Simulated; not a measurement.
# The band structure of Cu₂O

Cuprite (Cu₂O), cubic, space group Pn3̄m (No. 224), with a = 4.260 Å. These bands were taken from a PBEsol calculation by the program (a plane-wave cutoff of 1252 eV and 8 × 8 × 8 k-points). Dots are the computed points. Zero is the top of the valence band.

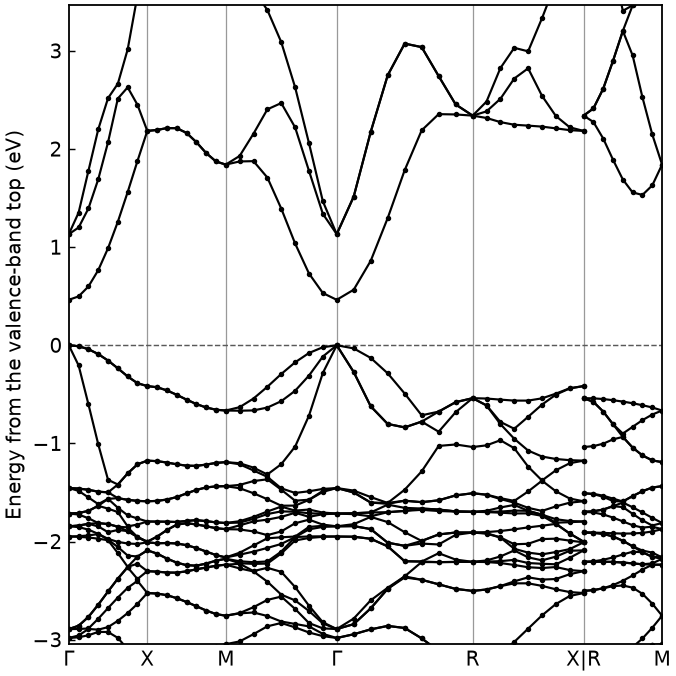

**Where on the path does the valence band peak?** At Γ.

**Where is the bottom of the conduction band?** At Γ.

**Is the gap on this path direct, and how large is it?** Direct, 0.46 eV.

Gaps from PBEsol tend to fall short of measured ones, often by a third or more.

Measured cost of the runs behind these results (PBEsol, Cu2O, 6 atoms, k-mesh 8×8×8, cutoff 1251.7 eV), all on 4 threads of Arm Neoverse N1, shared host:

| run | dense mesh | wall time |
| --- | --- | --- |
| SCF | – | 18 s |
| SCF, dense-mesh levels and bands, from a saved state | 10×10×10 | 40 s |
